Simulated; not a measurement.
## ZrO2 (Cubic zirconia, Fm-3m): free strain along [100] against strain, fitted and tested on a withheld row

The database entry behind the starting cell differs from later determinations by our own check (about 0.5 % short), so it need not match the best structure at ambient conditions.

System: ZrO2 (Cubic zirconia, Fm-3m), 2 O and 1 Zr in the cell. From the study “ZrO2 (Cubic zirconia, Fm-3m) under uniaxial strain along [001]”.

Method: DFT LDA, scalar-relativistic, plane waves, PAW; PAW set soft_1. Settings shared by all rows: cutoff 420 eV, 8×8×8 k-mesh. The PAW files were made for PBE; the program adapts parts of them to the functional of the run, but their partial waves stay those of PBE, an approximation that was not tested in this session. Only the zone centre was solved, so an instability at another wavevector cannot show here.

Stress is positive in compression; energies are extrapolated to zero smearing, and E0 is that at rest; the edges not held and the atoms are relaxed in each cell.

Computed values, one withheld:

| strain (%) | free strain along [100] (%) |
| --- | --- |
| -4 | 0.731 |
| -3 | 0.538 |
| -2 | ? |
| -1 | 0.172 |
| 0 | 0.000 |
| 1 | -0.166 |
| 2 | -0.325 |
| 3 | -0.476 |
| 4 | -0.620 |

Choose a law, fit it, and give the withheld free strain along [100] (strain = -2 %).

**Law.** A free edge answers a strain in proportion at first, so a cubic holds the ratio and its change. In symbols, y = c0 + c1 x + c2 x² + c3 x³, both in %, with free strain along [100] in %.

**Fit.** Least squares on 8 rows gives c0 = -4.0660e-4, c1 = -0.1692, c2 = 0.0034909 and c3 = 2.0504e-5.

| strain (%) | computed | fit | computed − fit |
| --- | --- | --- | --- |
| -4 | 0.731 | 0.7309 | 0.0001 |
| -3 | 0.538 | 0.5381 | -0.0001 |
| -1 | 0.172 | 0.1723 | -0.0003 |
| 0 | 0.000 | -0.0004 | 0.0004 |
| 1 | -0.166 | -0.1661 | 0.0001 |
| 2 | -0.325 | -0.3247 | -0.0003 |
| 3 | -0.476 | -0.4760 | 0.0000 |
| 4 | -0.620 | -0.6200 | 0.0000 |

At zero strain the ratio is −c1 = 0.169, the Poisson ratio for this pair of directions.

**Prediction.** At strain = -2 % the law predicts 0.3518 %. The computed value is 0.352 %, within one unit of its last digit of the prediction. The row lies between fitted rows, so this is an interpolation. The miss is of the size of the rounding of the printed values.

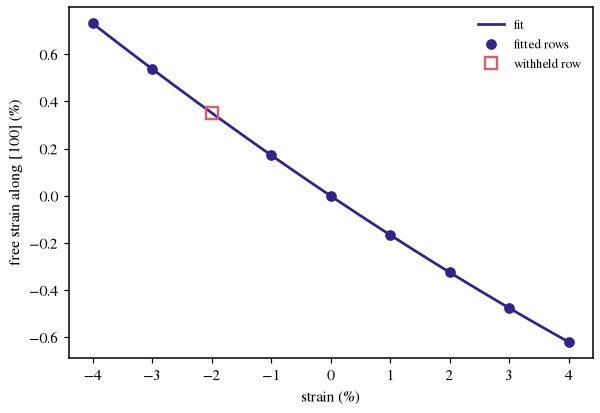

The rows, the fitted law and the withheld row.

Measured cost of this study's runs, whether or not they are used above (LDA, ZrO2, 3 atoms, k-mesh 8×8×8, cutoff 420 eV), all on 4 threads of Intel Xeon at 2.50GHz (Skylake/Cascade Lake), shared host:

| run | runs | wall time |
| --- | --- | --- |
| cell relaxation | 10 | 5.7 to 20 s each |
| DFPT phonons | 9 | 31 to 95 s each |

[Hosts, paths, dates, database ids (printed as entryN), source tags and the programs' standing remarks are cut or masked in the printed files.]
